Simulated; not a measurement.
# SnSe2 (layers cut from the bulk crystal): band gap by G0W0 on PBE, part 2 of 3

How far does one-shot GW move the PBE gap of SnSe2 (layers cut from the bulk crystal)?

PBE, then G0W0 on it, plane waves, PAW. Known limits of the many-body steps: not at the basis limit; coarse mesh for a sheet; no spin-orbit coupling.

So far: The starting structure; Relaxing the structure.

## (3) The PBE band structure

Levels along a band path, at the cheap level, show where the edges lie and whether the meshes to come will hold them.

This step: DFT, PBE, plane waves, PAW; PAW set soft_1.

The cell differs from the one that the last finished run ended in (c 57.900 → 53.500 Å).

Input file input.yaml:

```yaml
crystal:
  lattice:
    - [3.8397906219, 0.0, 0.0]
    - [-1.9198953109, 3.3253562237, 0.0]
    - [0.0, 0.0, 53.5]
  atoms:
    - { symbol: Se, position: [0.3333333333, 0.6666666667, 0.3582045063] }
    - { symbol: Sn, position: [0.0, 0.0, 0.3879861572] }
    - { symbol: Se, position: [0.6666666667, 0.3333333333, 0.4177714918] }
    - { symbol: Se, position: [0.3333333333, 0.6666666667, 0.4702486974] }
    - { symbol: Sn, position: [0.0, 0.0, 0.5] }
    - { symbol: Se, position: [0.6666666667, 0.3333333333, 0.5297513026] }
    - { symbol: Se, position: [0.3333333333, 0.6666666667, 0.5822285082] }
    - { symbol: Sn, position: [0.0, 0.0, 0.6120138428] }
    - { symbol: Se, position: [0.6666666667, 0.3333333333, 0.6417954937] }
  periodic: [true, true, false]
kpoints:
  mp_grid: { grid: [6, 6, 1] }
  band_path:
    path:
      - [0, 0, 0]
      - [0.5, 0, 0]
      - [0.3333333333333, 0.3333333333333, 0]
      - [0, 0, 0]
    npoints: 10
hamiltonian:
  xc: pbe
  pseudopotentials: { kind: paw, paw: { folder: soft_1 } }
scf:
  occupations: { method: fermi_dirac, width: 0.02 }
  n_extra_bands: 7
output:
  eigenvalues: true
  forces: true
  stress: true
  write_density: true
  write_potential: true
  elf: true
  volumetric_format: npy
```

The run is started by

```console
$ dft run input.yaml --threads 2 --pin off --max-ram 92160MiB --backend cuda --events-out ev --progress --plain --runs-dir out --devices 1 --max-vram 13GiB
```

Numbers of over 12 decimals in the logs are rounded to 6 here.

The program printed:

```text
[...]
GPUs: using 1 of 1 available (devices: 1).
[...]
GPU FFT provider: cuFFT
GPU libraries: cuBLAS 13.8.2, cuFFT 12.4.0, cuSOLVER 12.3.4
Crystal: 9 atoms, lattice volume = 683.124 Å³
Basis set: ecut = 420 eV, 13319 PW (Γ), exchange–correlation on 54×54×720 points (8 copies of the dense FFT grid, shifted against one another)
Bands: 76, of which v1, the nominal top of the filled ones, is band 69 counted from 1 (68 counted from 0)
Symmetry: 12 space group operations
[...]
k-points: 7 of 36
[...]
GPU buffer pool allocated for 262440 grid points (all kernels)
[...]
SCF iter  10: F=-50890.301923 eV  HF=-50890.301923 eV  |F-HF|=4.71e-8  |Δ(HF+E_count)|=   2.77e-7  Δρ=2.22e-6  dr2=3.16e-8  ethr=7.25e-11  ⟨swp⟩=24.0  Hψ=5988  notcnv=0
SCF 1 converged in 10 iterations: F = -50890.301923 eV  dr2 = 3.16e-8
[...]
NSCF: frozen V_eff on 31 k-points
SCF converged after 10 iterations
Free energy (F): -50890.301923 eV
[...]
Internal energy: -50890.301923 eV  (E = F + TS)
E sigma→0 (E₀):  -50890.301923 eV
Fermi energy:    -5.579627 eV
[...]
--- Forces (eV/Å), atoms counted from 1 ---
  atom   1  Se     0.00000000    -0.00000000    -0.09718964
  atom   2  Sn     0.00000000     0.00000000    -0.06794163
  atom   3  Se    -0.00000000     0.00000000    -0.02535661
  atom   4  Se     0.00000000    -0.00000000     0.00693758
  atom   5  Sn     0.00000000     0.00000000     0.00000000
  atom   6  Se    -0.00000000     0.00000000    -0.00693758
  atom   7  Se     0.00000000    -0.00000000     0.02535661
  atom   8  Sn    -0.00000000     0.00000000     0.06794163
  atom   9  Se    -0.00000000     0.00000000     0.09718964
  max |Σ_I F_I| component: 2.78e-17 eV/Å
--- 2D stress c σ (N/m, compression-positive) ---
        3.820270      -0.000000       0.000000
       -0.000000       3.820270       0.000000
        0.000000       0.000000       0.000000
  P = ½ c Tr σ = 3.8203 N/m
--- Band table (eV; the first three rows and the last of 7) ---
  k-point 0: bands = [... 65 lower, -6.1039, -6.1039, -6.0432, -6.0432, -4.8029, -4.1728, -3.6004, -2.9411, ... 3 higher]
  k-point 1: bands = [... 65 lower, -6.2122, -6.0410, -6.0063, -5.9293, -4.0181, -3.7987, -3.5934, -2.2540, ... 3 higher]
  k-point 2: bands = [... 65 lower, -6.4776, -6.3349, -6.2474, -6.0742, -4.9690, -4.6287, -4.4049, -1.9807, ... 3 higher]
  k-point 6: bands = [... 65 lower, -6.8671, -6.8671, -6.3423, -6.3423, -4.7629, -4.2442, -3.7311, -1.3033, ... 3 higher]
```

It took 12 s on 1 × NVIDIA H100 80GB HBM3 (shared by 6 runs) with 2 threads of AMD EPYC 7R13 (Zen 3), shared host; peak memory 1.3 GiB.

This step gave:

| Item | Value |
| --- | --- |
| filled bands | 69 |
| gap | 0.6444 eV |
| valence top at | k = (0.100, 0.100, 0.000) |
| conduction bottom at | M |
| least direct gap | 0.9275 eV |
| cell height | 53.5 Å |
| thickness between outer atoms | 15.17 Å |
| ionisation potential (top face) | 5.888 eV |
| electron affinity (top face) | 5.243 eV |

The gap is indirect, with the least direct gap 0.28 eV higher.

The electronic bands at the labelled points (eV, zero at the top of the highest nominally filled band):

```
point  band 66  band 67  band 68  band 69  band 70  band 71  band 72  band 73
    Γ    -0.22    -0.22    -0.16    -0.16     1.08     1.71     2.29     2.95
    M    -0.80    -0.73    -0.48    -0.29     0.64     0.70     1.08     3.75
    K    -0.98    -0.98    -0.45    -0.45     1.12     1.64     2.16     4.58
    Γ    -0.22    -0.22    -0.16    -0.16     1.08     1.71     2.29     2.95
```

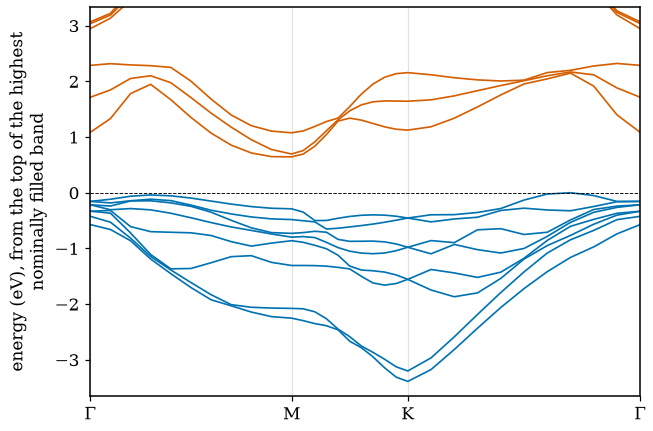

Electronic bands along the path; lines of filled and empty bands in two colours.

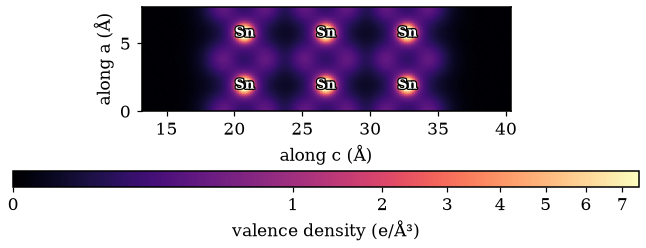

Valence density in the ca plane at fractional y = 0.000, with atoms of Sn within 0.2 Å of it. It is the smooth field of the valence electrons, not physical close to the nuclei. The map starts off the cell's origin, so that atoms lie inside it. The colour scale is stretched toward low values. The far vacuum is left out of the map.

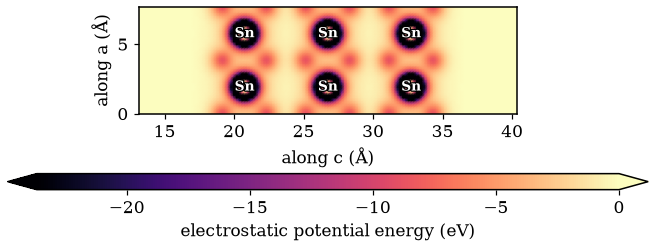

Electrostatic potential energy in the ca plane at fractional y = 0.000, with atoms of Sn within 0.2 Å of it. With pseudopotentials it is smooth inside the atoms' cores, unlike the true potential. The map starts off the cell's origin, so that atoms lie inside it. The far vacuum is left out of the map.

## (4) G0W0 on the 6×6×1 mesh

Now the one-shot GW correction: screening in the RPA, then the self-energy of the levels asked for. This step takes PAW set soft_1 files.

This step: G0W0 on PBE, plane waves, PAW; PAW set soft_1.

input.yaml, the sections that differ from step 3:

```yaml
kpoints:
  mp_grid: { grid: [6, 6, 1] }
scf:
  occupations: { method: fixed }
  convergence: { dr2_threshold: 1.0e-10 }
gw:
  n_empty_bands: 812
  ecut_chi: 65.0
  qp_bands: [v3, c3]
  qp_kpoints: band_edges
  screening: { model: contour_deformation }
# crystal, hamiltonian: as in step 3
# output: removed
```

The program printed:

```text
GPUs: using 1 of 1 available (devices: 1).
[...]
GPU FFT provider: cuFFT
GPU libraries: cuBLAS 13.8.2, cuFFT 12.4.0, cuSOLVER 12.3.4
Crystal: 9 atoms, lattice volume = 683.124 Å³
Basis set: ecut = 420 eV, 13319 PW (Γ)
Bands: 83, of which v1, the nominal top of the filled ones, is band 69 counted from 1 (68 counted from 0)
Symmetry: 12 space group operations
[...]
k-points: 7 of 36
[...]
GPU buffer pool allocated for 262440 grid points (all kernels)
[...]
SCF iter  13: F=-50890.301948 eV  HF=-50890.301948 eV  |F-HF|=1.75e-10  |Δ(HF+E_count)|=  2.76e-10  Δρ=4.07e-8  dr2=1.74e-11  ethr=1.00e-12  ⟨swp⟩=21.3  Hψ=3683  notcnv=0
SCF 1 converged in 13 iterations: F = -50890.301948 eV  dr2 = 1.74e-11
[...]
the band table was solved once the SCF had ended and its energy, with any forces and stress, was formed, with the checks that follow a solve (2929 applications of the Hamiltonian). They found nothing against the state; the energy, forces and stress were not computed again (output.eigenvalues in the input reference)
[...]
G₀W₀ screening: q 1/7
[... further progress lines ...]
SCF converged after 13 iterations
Free energy (F): -50890.301948 eV
[...]
Internal energy: -50890.301948 eV  (E = F + TS)
E sigma→0 (E₀):  -50890.301948 eV
Fermi energy:    -5.929191 eV
[...]
--- Band table (eV; the first three rows and the last of 7) ---
  k-point 0: bands = [... 65 lower, -6.1038, -6.1038, -6.0431, -6.0431, -4.8028, -4.1727, -3.6003, -2.9410, ... 10 higher]
  k-point 1: bands = [... 65 lower, -6.2121, -6.0409, -6.0063, -5.9292, -4.0180, -3.7986, -3.5933, -2.2539, ... 10 higher]
  k-point 2: bands = [... 65 lower, -6.4776, -6.3348, -6.2473, -6.0742, -4.9689, -4.6286, -4.4048, -1.9806, ... 10 higher]
  k-point 6: bands = [... 65 lower, -6.8670, -6.8670, -6.3422, -6.3422, -4.7628, -4.2441, -3.7310, -1.3032, ... 10 higher]
  ° read free of the cell's end (the report's vacuum.weakly_bound_levels)
--- G₀W₀: contour deformation, 7 samples at zero and on the imaginary axis and 1 off it, 36 q-points, 812 empty bands' worth ---
  eigenvalues of the whole cell's RPA ε∞ on this k-mesh (on a slab, of 1 + 4πα/V) = 1.3007, 5.3987, 5.3987; static W/v taken at q = 0 is 0.314549
  bands read: the sum over 881 bands ends inside a degenerate multiplet in 1 slot, whose members it reads at an even weight; the widest, k=0: bands 881 to 882 (counted from 1) at 1/2 each
  gw.qp_kpoints: band_edges: 7 of 7 stored k-points solved, in 1 pass; an edge of the gap read off the rows below is read off those points alone
    ik  band        ε_KS         Σx   Σc(E_QP)       V_xc       Z   E_QP_lin       E_QP  E_QP is
     0    67     -6.1038   -17.4599     1.7338   -15.4721  0.7111    -6.3604    -6.3578  root
     0    68     -6.0431   -17.4969     1.6989   -15.5562  0.7164    -6.2870    -6.2848  root
     0    69     -6.0431   -17.4969     1.6989   -15.5562  0.7164    -6.2870    -6.2848  root
     0    70     -4.8028   -11.9678    -2.6501   -14.9846  0.7561    -4.4327    -4.4361  root
     0    71     -4.1727   -11.9546    -2.8077   -15.2037  0.7449    -3.7248    -3.7315  root
     0    72     -3.6003   -11.9103    -3.1781   -15.5578  0.7347    -3.1223    -3.1311  root
     1    67     -6.0409   -17.4489     1.7501   -15.4398  0.7125    -6.3026    -6.3000  root
     1    68     -6.0063   -17.2616     1.7874   -15.2235  0.7198    -6.2593    -6.2570  root
     1    69     -5.9292   -17.5273     1.6940   -15.5932  0.7187    -6.1713    -6.1692  root
     1    70     -4.0180   -11.6854    -3.0411   -15.1552  0.7337    -3.5832    -3.5894  root
     1    71     -3.7986   -11.9009    -3.1131   -15.4826  0.7240    -3.3224    -3.3300  root
     1    72     -3.5933   -12.0913    -3.2326   -15.8018  0.7212    -3.1075    -3.1154  root
     2    67     -6.3348   -16.9440     1.8585   -14.8063  0.7115    -6.6178    -6.6141  root
     2    68     -6.2473   -17.3377     1.8461   -15.2107  0.7071    -6.5318    -6.5282  root
     2    69     -6.0742   -17.4603     1.7600   -15.4442  0.7155    -6.3328    -6.3303  root
     2    70     -4.9689   -11.1995    -2.7265   -14.2626  0.7433    -4.6294    -4.6324  root
     2    71     -4.6286   -11.1104    -2.9093   -14.4052  0.7353    -4.2381    -4.2432  root
     2    72     -4.4048   -10.9037    -3.0830   -14.3553  0.7377    -4.0315    -4.0362  root
     3    67     -6.6175   -17.1884     2.0331   -14.8666  0.6958    -6.9097    -6.9061  root
     3    68     -6.3693   -17.3005     1.8999   -15.1109  0.7031    -6.6634    -6.6590  root
     3    69     -6.1767   -17.4293     1.7989   -15.3656  0.7131    -6.4443    -6.4414  root
     3    70     -5.2431   -11.2820    -2.5870   -14.1701  0.7429    -4.9398    -4.9419  root
     3    71     -5.1915   -10.9880    -2.6828   -13.9866  0.7427    -4.8733    -4.8758  root
     3    72     -4.8109   -11.4806    -2.7093   -14.5181  0.7403    -4.4796    -4.4827  root
     4    67     -6.6376   -16.8927     2.0734   -14.4938  0.6984    -6.9687    -6.9630  root
     4    68     -6.1648   -17.2489     1.8523   -15.1203  0.7130    -6.4443    -6.4411  root
     4    69     -6.0197   -17.3327     1.7987   -15.2748  0.7174    -6.2814    -6.2789  root
     4    70     -3.9340   -11.7818    -3.1612   -15.3739  0.7257    -3.4957    -3.5031  root
     4    71     -3.8757   -11.9079    -3.1424   -15.5163  0.7176    -3.4001    -3.4097  root
     4    72     -3.8654   -12.0320    -3.1017   -15.5979  0.7190    -3.3938    -3.4012  root
     5    67     -6.7258   -16.7190     2.0019   -14.4092  0.6927    -7.0391    -7.0336  root
     5    68     -6.3791   -17.0258     1.8759   -14.8731  0.7078    -6.6599    -6.6560  root
     5    69     -6.3266   -17.1818     1.9288   -14.9658  0.7099    -6.6179    -6.6138  root
     5    70     -4.4755   -11.6139    -2.8364   -14.8266  0.7333    -4.0946    -4.0993  root
     5    71     -4.3588   -11.5485    -2.9418   -14.9025  0.7277    -3.9400    -3.9466  root
     5    72     -4.1773   -11.7059    -3.0430   -15.1687  0.7252    -3.7513    -3.7574  root
     6    67     -6.8670   -16.8080     2.1623   -14.3162  0.6851    -7.2021    -7.1964  root
     6    68     -6.3422   -17.1606     1.9143   -14.9647  0.7091    -6.6278    -6.6238  root
     6    69     -6.3422   -17.1606     1.9143   -14.9647  0.7091    -6.6278    -6.6238  root
     6    70     -4.7628   -10.7927    -2.8551   -13.9923  0.7406    -4.4150    -4.4184  root
     6    71     -4.2441   -11.1236    -3.0983   -14.6473  0.7246    -3.8111    -3.8187  root
     6    72     -3.7310   -11.6706    -3.4083   -15.5452  0.7080    -3.2525    -3.2647  root
```

Wall time 1.9 min (1 × NVIDIA H100 80GB HBM3 (shared by 6 runs) with 2 threads); peak memory 3.6 GiB.

Numbers from this step:

```yaml
bands_summed: 881
plane_waves_in_the_screening_matrix: 881
q_points_in_the_mesh: 36
g0w0_gap_on_the_mesh: 1.227 eV
k_of_the_valence_top: 0, 0.1667, 0
k_of_the_conduction_bottom: 0, -0.5, 0
starting_gap_on_the_mesh: 0.6861 eV
z_at_the_valence_top: 0.7187
z_at_the_conduction_bottom: 0.7429
least_direct_g0w0_gap_on_the_computed_points: 1.499 eV
```

The gap on the mesh goes from 0.69 eV to 1.23 eV, a correction of +0.54 eV. Between the two edge states, bare exchange in place of the xc potential would open the gap by 4.82 eV, and correlation takes back 4.28 eV. The start differs from the 0.64 eV found before because this mesh misses an edge.

Limits: finite bands, cutoff and mesh; coarse mesh for a sheet; no spin-orbit coupling. v1 is the top filled band, c1 the lowest empty one. Levels before and after the correction, in eV, zero at the valence-band top of each column:

```
           conduction bottom  valence top
Kohn-Sham               0.69         0.00
     G0W0               1.23         0.00
```

```
                    level  occupation  energy (eV)
Kohn-Sham  (0 0.167 0) v3           2       -0.112
Kohn-Sham  (0 0.167 0) v2           2       -0.077
Kohn-Sham  (0 0.167 0) v1           2        0.000
Kohn-Sham  (0 0.167 0) c1           0        1.911
Kohn-Sham  (0 0.167 0) c2           0        2.131
Kohn-Sham  (0 0.167 0) c3           0        2.336
Kohn-Sham   (0 -0.5 0) v3           2       -0.688
Kohn-Sham   (0 -0.5 0) v2           2       -0.440
Kohn-Sham   (0 -0.5 0) v1           2       -0.247
Kohn-Sham   (0 -0.5 0) c1           0        0.686
Kohn-Sham   (0 -0.5 0) c2           0        0.738
Kohn-Sham   (0 -0.5 0) c3           0        1.118
     G0W0  (0 0.167 0) v3           2       -0.131
     G0W0  (0 0.167 0) v2           2       -0.088
     G0W0  (0 0.167 0) v1           2        0.000
     G0W0  (0 0.167 0) c1           0        2.580
     G0W0  (0 0.167 0) c2           0        2.839
     G0W0  (0 0.167 0) c3           0        3.054
     G0W0   (0 -0.5 0) v3           2       -0.737
     G0W0   (0 -0.5 0) v2           2       -0.490
     G0W0   (0 -0.5 0) v1           2       -0.272
     G0W0   (0 -0.5 0) c1           0        1.227
     G0W0   (0 -0.5 0) c2           0        1.293
     G0W0   (0 -0.5 0) c3           0        1.687
```

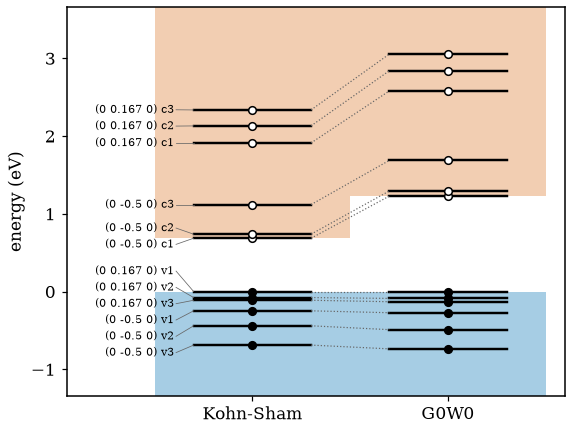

Levels before and after the correction. Shaded: valence and conduction bands. Filled marks are occupied levels, open marks empty ones.

The parts of the quasiparticle energy at the two band edges (eV; QP = start + Σx + Σc − Vxc):

```
 run               edge  start      Σx     Σc     Vxc     Z     QP
G0W0        valence top  -5.93  -17.53   1.69  -15.59  0.72  -6.17
G0W0  conduction bottom  -5.24  -11.28  -2.59  -14.17  0.74  -4.94
```

The mesh misses an edge: the PBE gap is 0.69 eV on it and 0.64 eV over path and its own mesh together. Taking the shift of +0.54 eV as rigid gives 1.19 eV for the zone.

(Continued in part 3 of 3.)

[Paths, hosts, dates, memory and timing lines, banners, echoed tables and standing remarks are left out of the program output.]

[Logs are printed without paths, hosts, clocks, repeated set-up lines and the standing remarks that a program may print on its own settings, such as how far it seeks lower states.]

[Runs of the session that timed out or met a known fault of the program may be left out.]

[Cells called generated may have been cut or substituted from an entry of the Crystallography Open Database or the Materials Project.]

[Hosts, paths, dates, database ids (printed as entryN), source tags and the programs' standing remarks are cut or masked in the printed files.]
